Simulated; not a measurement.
**O_i (void) in MgF2 (P4_2/mnm), charge 0**

Aim: the structure, spin and electronic states of O_i (void) in MgF2 (P4_2/mnm) with charge 0. The model is a cell of 72 host atoms with 1 O put in.

Main program and level: unnamed code; plane-wave PAW DFT, PBEsol; relaxation and single points of a defect supercell.

**1. Set-up**

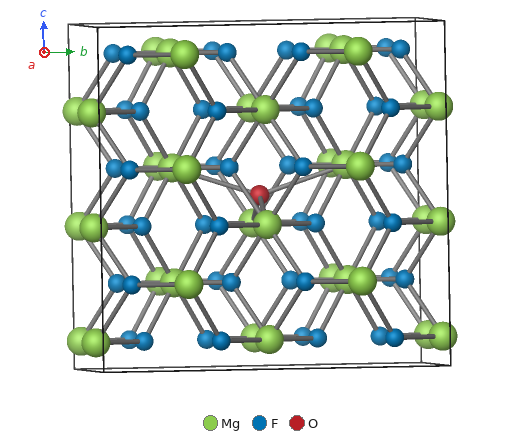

The cell as given, slightly off an axis (magnesium green, fluorine blue, oxygen red). Some periodic images of atoms are drawn too.

The cell holds 73 atoms: 24 Mg, 48 F and 1 O. Cell: a = 9.279 Å, b = 9.279 Å, c = 9.191 Å, α = 90.0°, β = 90.0°, γ = 90.0°. It derives from MgF2 (space group P4_2/mnm). Nearest the centre at fractional (0.000, 0.250, 0.250): O73 at 0.00 Å, F6 at 1.84 Å, F45 at 1.84 Å, F40 at 1.84 Å, F11 at 1.84 Å, Mg26 at 2.44 Å, Mg8 at 2.44 Å, Mg37 at 2.44 Å.

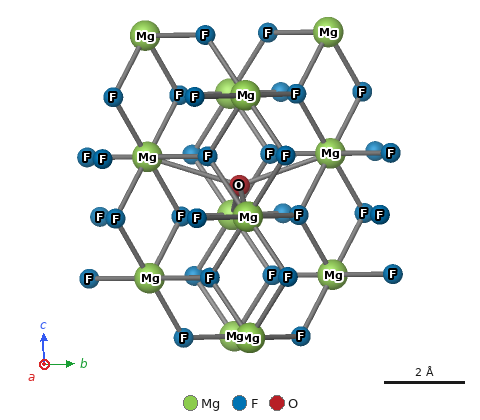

The atoms within 5 Å of the centre. Bonds to atoms that aren't drawn are left out.

Structure file:

```xyz
73
Lattice="9.2787 0.0000 0.0000 0.0000 9.2787 0.0000 0.0000 0.0000 9.1909" Properties=species:S:1:pos:R:3 pbc="T T T"
Mg    2.3197    2.3197    1.5318
Mg    0.0000    0.0000    0.0000
F     3.2315    3.2315    0.0000
F     3.7276    0.9118    1.5318
F     1.4079    1.4079    0.0000
F     0.9118    3.7276    1.5318
Mg    2.3197    2.3197    4.5955
Mg    0.0000    0.0000    3.0636
F     3.2315    3.2315    3.0636
F     3.7276    0.9118    4.5955
F     1.4079    1.4079    3.0636
F     0.9118    3.7276    4.5955
Mg    2.3197    2.3197    7.6591
Mg    0.0000    0.0000    6.1273
F     3.2315    3.2315    6.1273
F     3.7276    0.9118    7.6591
F     1.4079    1.4079    6.1273
F     0.9118    3.7276    7.6591
Mg    2.3197    6.9591    1.5318
Mg    0.0000    4.6394    0.0000
F     3.2315    7.8709    0.0000
F     3.7276    5.5512    1.5318
F     1.4079    6.0472    0.0000
F     0.9118    8.3669    1.5318
Mg    2.3197    6.9591    4.5955
Mg    0.0000    4.6394    3.0636
F     3.2315    7.8709    3.0636
F     3.7276    5.5512    4.5955
F     1.4079    6.0472    3.0636
F     0.9118    8.3669    4.5955
Mg    2.3197    6.9591    7.6591
Mg    0.0000    4.6394    6.1273
F     3.2315    7.8709    6.1273
F     3.7276    5.5512    7.6591
F     1.4079    6.0472    6.1273
F     0.9118    8.3669    7.6591
Mg    6.9591    2.3197    1.5318
Mg    4.6394    0.0000    0.0000
F     7.8709    3.2315    0.0000
F     8.3669    0.9118    1.5318
F     6.0472    1.4079    0.0000
F     5.5512    3.7276    1.5318
Mg    6.9591    2.3197    4.5955
Mg    4.6394    0.0000    3.0636
F     7.8709    3.2315    3.0636
F     8.3669    0.9118    4.5955
F     6.0472    1.4079    3.0636
F     5.5512    3.7276    4.5955
Mg    6.9591    2.3197    7.6591
Mg    4.6394    0.0000    6.1273
F     7.8709    3.2315    6.1273
F     8.3669    0.9118    7.6591
F     6.0472    1.4079    6.1273
F     5.5512    3.7276    7.6591
Mg    6.9591    6.9591    1.5318
Mg    4.6394    4.6394    0.0000
F     7.8709    7.8709    0.0000
F     8.3669    5.5512    1.5318
F     6.0472    6.0472    0.0000
F     5.5512    8.3669    1.5318
Mg    6.9591    6.9591    4.5955
Mg    4.6394    4.6394    3.0636
F     7.8709    7.8709    3.0636
F     8.3669    5.5512    4.5955
F     6.0472    6.0472    3.0636
F     5.5512    8.3669    4.5955
Mg    6.9591    6.9591    7.6591
Mg    4.6394    4.6394    6.1273
F     7.8709    7.8709    6.1273
F     8.3669    5.5512    7.6591
F     6.0472    6.0472    6.1273
F     5.5512    8.3669    7.6591
O     0.0000    2.3197    2.2977
```

Known beforehand: the electronic dielectric constant, (2.03, 2.03, 2.06), and the static one, (5.73, 5.73, 4.84), from a response run on this crystal (DFPT, PBEsol) at that run's own cell.

The cell's shortest repeat is 9.2 Å.

The run is spin-polarised, with the moment locked to 2 μB.

**2. Relaxing the atoms, PBEsol**

Each atom starts 0.05 Å or so off its site in a random direction: a symmetric start keeps its symmetry, and would miss off-centre moves and Jahn–Teller distortions. Forces are taken at one point at (¼, ¼, ¼). The moment is locked at 2 μB to get this spin state; other moments, where tried, are runs of their own.

Input file q0_M2.relax/input.yaml:

```yaml
crystal:
  lattice:
    - [4.63936861, 0.0, 0.0]
    - [0.0, 4.63936861, 0.0]
    - [0.0, 0.0, 3.06364118]
  atoms:
    - { symbol: Mg, position: [0.5, 0.5, 0.5] }
    - { symbol: Mg, position: [0.0, 0.0, 0.0] }
    - { symbol: F, position: [0.69653738, 0.69653738, 0.0] }
    - { symbol: F, position: [0.80346262, 0.19653738, 0.5] }
    - { symbol: F, position: [0.30346262, 0.30346262, 0.0] }
    - { symbol: F, position: [0.19653738, 0.80346262, 0.5] }
  supercell: [2, 2, 3]
  defects: [{ interstitial: { symbol: O, position: [0.0, 0.25, 0.25] } }]
basis:
  ecutwfc: 420
  xc_grid: 2
hamiltonian:
  xc: pbesol
  pseudopotentials: { kind: paw, paw: { folder: soft_1 }, xc_functional: pbe }
kpoints:
  mp_grid: { grid: [1, 1, 1], shift: [0.25, 0.25, 0.25] }
magnetization:
  spin_polarized: true
  initial_magnetization: 2
  spin_locking: { lock_magnetization: hard }
scf:
  occupations: { method: fixed }
  max_iter: 60
output:
  forces: true
  charged_corrections: { epsilon: [2.03, 2.03, 2.06], static_epsilon: [5.73, 5.73, 4.84] }
relax:
  f_tol: 0.02
  max_steps: 80
  random_displacement: { amplitude: 0.05, seed: 5285 }
checkpoint:
  write: "../q0_M2.relax.run"
  compress: false
  write_wavefunctions: true
  write_every: 100000
```

On the command line:

```console
$ dft run input.yaml --threads 4 --pin off --max-ram 7536MiB --backend cpu --events-out ev --progress --plain --runs-dir out
```

Numbers of over 12 decimals in the logs are rounded to 6 here.

The program printed:

```text
[... repeated set-up lines and file paths are left out, and long positions are rounded to six places ...]
Engine: dft, aarch64-unknown-linux-gnu
Pseudopotentials: kind: paw
Pseudopotential: Mg, paw, valence charge 10, recommended cutoff 420 eV (normal), soft_1/Mg.paw
Pseudopotential: F, paw, valence charge 7, recommended cutoff 420 eV (normal), soft_1/F.paw
Pseudopotential: O, paw, valence charge 6, recommended cutoff 420 eV (normal), soft_1/O.paw
Functional definition: PBEsol
  exchange = pbesol_x
  correlation = pbesol_c
Crystal: 73 atoms, lattice volume = 791.292 Å³
Basis set: ecut = 420 eV, 15483 PW (Γ), exchange–correlation on 128×128×128 points (8 copies of the dense FFT grid, shifted against one another)
Bands: 365, of which v1, the nominal top of the filled ones, is band 291 counted from 1 (290 counted from 0)
Symmetry: 1 space group operations
k-points: 1
Non-local potential: Mg, projectors of the file, l = 0: 3, l = 1: 2, l = 2: 1
Non-local potential: F, projectors of the file, l = 0: 2, l = 1: 2, l = 2: 1
Non-local potential: O, projectors of the file, l = 0: 2, l = 1: 2, l = 2: 1
PAW form: soft (Blöchl's): semilocal exchange-correlation on the pseudo side does not see the compensation charge
PAW frozen core: Mg, regenerated for the run's functional, and the local potential with it (the file was generated under x = pbe(κ = 0.804, μ = 0.219515), c = pbe(β = 0.066725))
PAW frozen core: F, regenerated for the run's functional, and the local potential with it (the file was generated under x = pbe(κ = 0.804, μ = 0.219515), c = pbe(β = 0.066725))
PAW frozen core: O, regenerated for the run's functional, and the local potential with it (the file was generated under x = pbe(κ = 0.804, μ = 0.219515), c = pbe(β = 0.066725))
PAW one-centre angular grid: Mg, 110 points (default); XC on 64 Gauss nodes
PAW one-centre angular grid: F, 110 points (default); XC on 64 Gauss nodes
PAW one-centre angular grid: O, 110 points (default); XC on 64 Gauss nodes
Initial density: superposition of atomic densities (chi_scale 0.1, normalization cell, long waves kept (reshape's long-wave potential 0.06 eV rms))
Starting moments: Σ|m| = 2 μB on 73 of 73 sites
Initial wavefunctions: pseudopotential atomic-orbital guess
Functional: x = pbesol(κ = 0.804, μ = 0.123457), c = pbesol(β = 0.046)
SCF iter   1: F=—  HF=-85006.207384 eV  |F-HF|=—  |Δ(HF+E_count)|=         —  Δρ=6.23e-2 (↑6.22e-2 ↓6.23e-2)  dr2=7.69e1  dr2_m=2.14e0  M=2.000 μB ∫|m|=2.151 μB  β_m=0.30  ethr=3.10e-3  ⟨swp⟩=5.0  Hψ=2166  notcnv=0  defer=140
preconditioner: auto → Resta (q_TF=auto, 2.592 Å⁻¹)  ε∞=3.0  [insulator: Δε(μ)=0.636 eV  Ē_g=18.236 eV  n_scr=250 (ndim 8)  ℏωp=26.1 eV  f_vac=0.003  ε∞_Penn≈3.0]
spin=Collinear: Resta preconditioning applied to the charge; magnetization (m = ρ↑ − ρ↓) channel mixes plain (no charge-response kernel on spin).
SCF iter   2: F=—  HF=-84989.024298 eV  |F-HF|=—  |Δ(HF+E_count)|=    1.72e1  Δρ=3.85e-2 (↑3.59e-2 ↓3.85e-2)  dr2=2.84e1  dr2_m=1.51e0  M=2.000 μB ∫|m|=2.126 μB  β_m=0.48  ethr=3.10e-3  ⟨swp⟩=2.5  Hψ=1326  notcnv=0  defer=138
SCF iter   3: F=—  HF=-84982.170777 eV  |F-HF|=—  |Δ(HF+E_count)|=    6.85e0  Δρ=1.32e-2 (↑1.32e-2 ↓1.26e-2)  dr2=4.64e0  dr2_m=2.15e-1  M=2.000 μB ∫|m|=2.093 μB  β_m=0.58  ethr=3.10e-3  ⟨swp⟩=2.5  Hψ=1326  notcnv=0  defer=142
SCF iter   4: F=—  HF=-84981.301019 eV  |F-HF|=—  |Δ(HF+E_count)|=   8.70e-1  Δρ=5.08e-3 (↑3.71e-3 ↓5.08e-3)  dr2=5.18e-1  dr2_m=1.19e-2  M=2.000 μB ∫|m|=2.091 μB  β_m=0.60  ethr=7.97e-4  ⟨swp⟩=3.0  Hψ=1279  notcnv=0  defer=141
SCF iter   5: F=—  HF=-84981.224522 eV  |F-HF|=—  |Δ(HF+E_count)|=   7.65e-2  Δρ=1.59e-3 (↑1.59e-3 ↓1.54e-3)  dr2=6.17e-2  dr2_m=4.61e-4  M=2.000 μB ∫|m|=2.078 μB  β_m=0.65  ethr=8.91e-5  ⟨swp⟩=2.5  Hψ=1042  notcnv=0  defer=143
SCF iter   6: F=—  HF=-84981.238467 eV  |F-HF|=—  |Δ(HF+E_count)|=   1.39e-2  Δρ=5.97e-4 (↑5.21e-4 ↓5.97e-4)  dr2=6.99e-3  dr2_m=1.67e-4  M=2.000 μB ∫|m|=2.076 μB  β_m=0.78  ethr=1.06e-5  ⟨swp⟩=2.5  Hψ=1047  notcnv=0  defer=144
SCF iter   7: F=—  HF=-84981.246711 eV  |F-HF|=—  |Δ(HF+E_count)|=   8.24e-3  Δρ=3.27e-4 (↑2.88e-4 ↓3.27e-4)  dr2=1.69e-3  dr2_m=4.89e-5  M=2.000 μB ∫|m|=2.075 μB  β_m=0.70  ethr=1.20e-6  ⟨swp⟩=2.0  Hψ=991  notcnv=0  defer=144
SCF iter   8: F=—  HF=-84981.246871 eV  |F-HF|=—  |Δ(HF+E_count)|=   1.59e-4  Δρ=8.82e-5 (↑7.07e-5 ↓8.82e-5)  dr2=1.22e-4  dr2_m=5.21e-6  M=2.000 μB ∫|m|=2.075 μB  β_m=0.73  ethr=2.90e-7  ⟨swp⟩=2.0  Hψ=983  notcnv=0  defer=144
SCF iter   9: F=—  HF=-84981.246964 eV  |F-HF|=—  |Δ(HF+E_count)|=   9.38e-5  Δρ=3.23e-5 (↑3.09e-5 ↓3.23e-5)  dr2=1.95e-5  dr2_m=3.73e-7  M=2.000 μB ∫|m|=2.075 μB  β_m=0.75  ethr=2.10e-8  ⟨swp⟩=2.0  Hψ=982  notcnv=0  defer=144
SCF iter  10: F=-84981.246980 eV  HF=-84981.246981 eV  |F-HF|=6.20e-7  |Δ(HF+E_count)|=   1.61e-5  Δρ=1.65e-5 (↑1.49e-5 ↓1.65e-5)  dr2=4.96e-6  dr2_m=3.93e-8  M=2.000 μB ∫|m|=2.075 μB  ethr=1.72e-9  ⟨swp⟩=3.0  Hψ=1736  notcnv=0
SCF 1 converged in 10 iterations: F = -84981.246980 eV  dr2 = 4.96e-6
  greatest PAW one-centre occupation: 1.000 electrons in one spin orbital (limit 2), on the Mg atom at site 25 (counted from 0), in its partial waves of l = 0
relax step   1: F+E_penalty+E_count = -84981.24697999 eV  Δ(F+E_penalty+E_count) = +0.000e0 eV  max|allowed force component| = 4.281e0 eV/Å  Δτ_max = 0.0000 Å  (10 SCF iters, dr2 threshold 1.00e-5 eV, accepted)
[... the SCF cycles and remarks between the steps are left out from here to the last step ...]
relax step   2: F+E_penalty+E_count = -84983.67522314 eV  Δ(F+E_penalty+E_count) = -2.428e0 eV  max|allowed force component| = 1.521e0 eV/Å  Δτ_max = 0.1957 Å  (6 SCF iters, dr2 threshold 1.00e-4 eV, accepted)
relax step   3: F+E_penalty+E_count = -84984.56231155 eV  Δ(F+E_penalty+E_count) = -8.871e-1 eV  max|allowed force component| = 5.152e-1 eV/Å  Δτ_max = 0.2000 Å  (7 SCF iters, dr2 threshold 1.00e-4 eV, accepted)
relax step   4: F+E_penalty+E_count = -84984.69987094 eV  Δ(F+E_penalty+E_count) = -1.376e-1 eV  max|allowed force component| = 3.720e-1 eV/Å  Δτ_max = 0.2000 Å  (7 SCF iters, dr2 threshold 3.05e-5 eV, accepted)
relax step   5: F+E_penalty+E_count = -84984.73049120 eV  Δ(F+E_penalty+E_count) = -3.062e-2 eV  max|allowed force component| = 1.960e-1 eV/Å  Δτ_max = 0.0889 Å  (7 SCF iters, dr2 threshold 1.59e-5 eV, accepted)
relax step   6: F+E_penalty+E_count = -84984.74456426 eV  Δ(F+E_penalty+E_count) = -1.407e-2 eV  max|allowed force component| = 1.265e-1 eV/Å  Δτ_max = 0.0474 Å  (7 SCF iters, dr2 threshold 1.07e-5 eV, accepted)
[...]
relax step  12: F+E_penalty+E_count = -84984.78807309 eV  Δ(F+E_penalty+E_count) = -1.495e-3 eV  max|allowed force component| = 7.015e-2 eV/Å  Δτ_max = 0.0373 Å  (7 SCF iters, dr2 threshold 1.09e-6 eV, accepted)
relax step  13: F+E_penalty+E_count = -84984.79057869 eV  Δ(F+E_penalty+E_count) = -2.506e-3 eV  max|allowed force component| = 1.696e-2 eV/Å  Δτ_max = 0.0187 Å  (7 SCF iters, dr2 threshold 9.93e-7 eV, accepted)
relax step  14: F+E_penalty+E_count = -84984.79057870 eV  Δ(F+E_penalty+E_count) = -1.708e-8 eV  max|allowed force component| = 1.695e-2 eV/Å  Δτ_max = 0.0000 Å  (2 SCF iters, accepted)
relax step  15: F+E_penalty+E_count = -84984.79097446 eV  Δ(F+E_penalty+E_count) = -3.958e-4 eV  max|allowed force component| = 2.134e-2 eV/Å  Δτ_max = 0.0376 Å  (8 SCF iters, accepted)
relax step  16: F+E_penalty+E_count = -84984.79131938 eV  Δ(F+E_penalty+E_count) = -3.449e-4 eV  max|allowed force component| = 9.228e-3 eV/Å  Δτ_max = 0.0043 Å  (6 SCF iters, dr2 threshold 4.55e-7 eV, accepted)
relax step  17: F+E_penalty+E_count = -84984.79131944 eV  Δ(F+E_penalty+E_count) = -5.751e-8 eV  max|allowed force component| = 9.221e-3 eV/Å  Δτ_max = 0.0000 Å  (2 SCF iters, accepted)
relax step  18: F+E_penalty+E_count = -84984.79160797 eV  Δ(F+E_penalty+E_count) = -2.885e-4 eV  max|allowed force component| = 7.213e-3 eV/Å  Δτ_max = 0.0232 Å  (8 SCF iters, accepted)
SCF iter   1: F=—  HF=-84984.757340 eV  |F-HF|=—  |Δ(HF+E_count)|=         —  Δρ=3.11e-3 (↑2.82e-3 ↓3.11e-3)  dr2=3.81e-2  dr2_m=3.79e-2  M=2.000 μB ∫|m|=2.096 μB  β_m=0.30  ethr=6.39e-5  ⟨swp⟩=4.5  Hψ=1346  notcnv=0  defer=142
SCF iter   2: F=—  HF=-84984.769231 eV  |F-HF|=—  |Δ(HF+E_count)|=   1.19e-2  Δρ=2.23e-3 (↑1.97e-3 ↓2.23e-3)  dr2=1.46e-2  dr2_m=2.14e-2  M=2.000 μB ∫|m|=2.096 μB  β_m=0.63  ethr=6.55e-6  ⟨swp⟩=2.5  Hψ=1080  notcnv=0  defer=143
SCF iter   3: F=—  HF=-84984.789933 eV  |F-HF|=—  |Δ(HF+E_count)|=   2.07e-2  Δρ=5.15e-4 (↑1.90e-4 ↓5.15e-4)  dr2=9.46e-4  dr2_m=7.22e-4  M=2.000 μB ∫|m|=2.096 μB  β_m=0.77  ethr=2.51e-6  ⟨swp⟩=2.5  Hψ=1268  notcnv=0  defer=144
SCF iter   4: F=—  HF=-84984.790518 eV  |F-HF|=—  |Δ(HF+E_count)|=   5.85e-4  Δρ=2.85e-4 (↑1.70e-4 ↓2.85e-4)  dr2=9.83e-4  dr2_m=7.24e-5  M=2.000 μB ∫|m|=2.096 μB  β_m=0.66  ethr=1.63e-7  ⟨swp⟩=3.0  Hψ=988  notcnv=0  defer=140
SCF iter   5: F=—  HF=-84984.790336 eV  |F-HF|=—  |Δ(HF+E_count)|=   1.82e-4  Δρ=3.91e-5 (↑2.08e-5 ↓3.91e-5)  dr2=8.80e-6  dr2_m=3.60e-6  M=2.000 μB ∫|m|=2.096 μB  β_m=0.74  ethr=1.63e-7  ⟨swp⟩=2.0  Hψ=984  notcnv=0  defer=138
SCF iter   6: F=—  HF=-84984.792230 eV  |F-HF|=—  |Δ(HF+E_count)|=   1.89e-3  Δρ=2.30e-5 (↑1.30e-5 ↓2.30e-5)  dr2=5.04e-6  dr2_m=6.44e-7  M=2.000 μB ∫|m|=2.096 μB  β_m=0.72  ethr=1.51e-9  ⟨swp⟩=2.5  Hψ=983  notcnv=0  defer=138
SCF iter   7: F=—  HF=-84984.792230 eV  |F-HF|=—  |Δ(HF+E_count)|=   2.70e-7  Δρ=1.07e-5 (↑4.51e-6 ↓1.07e-5)  dr2=9.47e-7  dr2_m=1.79e-7  M=2.000 μB ∫|m|=2.096 μB  β_m=0.76  ethr=8.66e-10  ⟨swp⟩=2.0  Hψ=982  notcnv=0  defer=138
SCF iter   8: F=—  HF=-84984.792230 eV  |F-HF|=—  |Δ(HF+E_count)|=   1.50e-8  Δρ=3.99e-6 (↑2.55e-6 ↓3.99e-6)  dr2=1.63e-7  dr2_m=2.01e-8  M=2.000 μB ∫|m|=2.096 μB  β_m=0.71  ethr=1.63e-10  ⟨swp⟩=2.0  Hψ=980  notcnv=0  defer=138
SCF iter   9: F=-84984.792230 eV  HF=-84984.792230 eV  |F-HF|=3.81e-9  |Δ(HF+E_count)|=   2.05e-8  Δρ=1.11e-6 (↑7.75e-7 ↓1.11e-6)  dr2=1.14e-8  dr2_m=2.97e-9  M=2.000 μB ∫|m|=2.096 μB  ethr=1.72e-11  ⟨swp⟩=3.5  Hψ=1999  notcnv=0
SCF 19 converged in 9 iterations: F = -84984.792230 eV  dr2 = 1.14e-8
relax step  19: F+E_penalty+E_count = -84984.79222987 eV  Δ(F+E_penalty+E_count) = -6.219e-4 eV  max|allowed force component| = 1.275e-2 eV/Å  Δτ_max = 0.0613 Å  (9 SCF iters, accepted)
NSCF: frozen V_eff on 1 k-points
the band table was solved once a step of the walk had ended and its energy, with any forces and stress, was formed, with the checks that follow a solve (3010 applications of the Hamiltonian). They found nothing against the state; [...]
SCF converged after 9 iterations
Stability checked in part: among states of this total moment the steps that led to this state did not find it unstable. No probe was made; neither looks for a lower state of another moment (fixed_total_moment; see scf.lower_state_search)
Magnetization: 2.0000 μB (292.0000 up, 290.0000 down)
Absolute magnetization: 2.0962 μB (∫|ρ↑−ρ↓|, with the PAW one-centre terms)
Spin contamination: 0.0052 ħ² per cell (⟨S²⟩ above its minimum at these occupations)
Per-site moments (μB) at R_I (Å): [(-0.00145142, 0.814053), (-0.000268494, 0.820022), (0.000165992, 0.820673), [... 70 left out ...]
Free energy (F): -84984.792230 eV
Harris-Foulkes:  -84984.792230 eV  (|F-HF|=3.81e-9)
Internal energy: -84984.792230 eV  (E = F + TS)
E sigma→0 (E₀):  -84984.792230 eV
Fermi energy:    3.770674 (↑ 3.137326, ↓ 3.770674) eV
--- Per-component energies (eV) ---
  E_band       = -9848.151507
  E_kinetic    = 11413.155622
  E_local      = -66166.831189  (includes V_loc(G=0)·N_el)
  E_nonlocal   = 8942.527338
  E_hartree    = 23084.494602
  E_xc         = -4377.252401
  E_vxc        = -5653.283025  (∫ρ·V_xc dr)
  E_paw        = -16629.984362  (= ΣΔE_a)
  E_vpaw       = -4552.739737  (= ΣTr[D̂ρ^β])
  E_aug_tail   = 0.030972  (compensation charges beyond the density's cutoff)
  E_ewald      = -41254.418043
  E_core_change = 3.485231  (= ΣΔE_core)
  E_smearing   = -0.000000  (= −TS)
  E_closure    = -0.000000  (closes the sum)
  Σ components = -84984.792230   (vs F -84984.792230, Δ=0.00e0)
--- Forces (eV/Å), atoms counted from 1 ---
  atom   1  Mg     0.00054915    -0.01002914     0.01000725
  atom   2  Mg    -0.00338621     0.00089096     0.00409465
  [... 3 atoms left out ...]
  atom   6  F     -0.00763834    -0.00954804     0.00782361
  [... 1 atom left out ...]
  atom   8  Mg     0.00266223    -0.00010165     0.00112380
  [... 2 atoms left out ...]
  atom  11  F      0.00299249     0.00021480    -0.00685141
  atom  12  F     -0.00171759     0.00078042     0.00171981
  [... 13 atoms left out ...]
  atom  26  Mg     0.00688325     0.00887925     0.00469247
  [... 10 atoms left out ...]
  atom  37  Mg     0.00126830     0.00184520    -0.00160350
  [... 2 atoms left out ...]
  atom  40  F      0.00012217    -0.00014534     0.00177106
  [... 4 atoms left out ...]
  atom  45  F      0.00453656    -0.00171447    -0.00461331
  [... 27 atoms left out ...]
  atom  73  O     -0.01275298     0.00052316    -0.01176993
  max |Σ_I F_I| component: 5.84e-5 eV/Å
--- Band table (eV) ---
  k-point 0 ↑: bands = ["-68.2960", "-68.2899", "-68.2748", "-68.2577", [... 357 left out ...] "17.9709", "18.0338", "18.0939", "18.1363"]
  k-point 0 ↓: bands = ["-68.2968", "-68.2916", "-68.2754", "-68.2584", [... 357 left out ...] "17.9743", "18.0400", "18.1040", "18.1455"]
--- Relaxed structure (19 steps of the walk, 19 accepted, 0 SCFs on fresh bases) ---
  F+E_penalty+E_count = -84984.79222987 eV   max|allowed force component| = 1.275e-2 eV/Å
  atoms:
    - { symbol: Mg, position: [0.249921, 0.246149, 0.162072] }
    - { symbol: Mg, position: [0.000938, -0.005232, -0.003384] }
    [... 3 atoms left out ...]
    - { symbol: F, position: [0.125554, 0.440960, 0.160947] }
    [... 1 atom left out ...]
    - { symbol: Mg, position: [-0.001917, -0.007646, 0.335271] }
    [... 2 atoms left out ...]
    - { symbol: F, position: [0.167155, 0.129352, 0.349570] }
    - { symbol: F, position: [0.096629, 0.399078, 0.495137] }
    [... 13 atoms left out ...]
    - { symbol: Mg, position: [-0.003767, 0.503154, 0.332964] }
    [... 10 atoms left out ...]
    - { symbol: Mg, position: [0.749246, 0.252882, 0.171648] }
    [... 2 atoms left out ...]
    - { symbol: F, position: [0.881708, 0.075715, 0.163014] }
    [... 4 atoms left out ...]
    - { symbol: F, position: [0.825724, 0.368486, 0.342412] }
    [... 27 atoms left out ...]
    - { symbol: O, position: [0.027628, 0.246950, 0.209934] }
```

The job ended after 8.1 min (4 threads of Arm Neoverse V1, shared host; peak memory 3.2 GiB; 32 min of CPU time).

[end of part 1 of 2]

[Logs are printed without paths, hosts, clocks, repeated set-up lines and the standing remarks that a program may print on its own settings, such as how far it seeks lower states.]

[Hosts, paths, dates, database ids (printed as entryN), source tags and the programs' standing remarks are cut or masked in the printed files.]

[A defect's name tells the site on which it was built; relaxed atoms can leave that site.]

[For some hosts the program warned that the k-mesh of the response run may be too coarse for force constants and the static dielectric constant; such warnings are not shown here.]
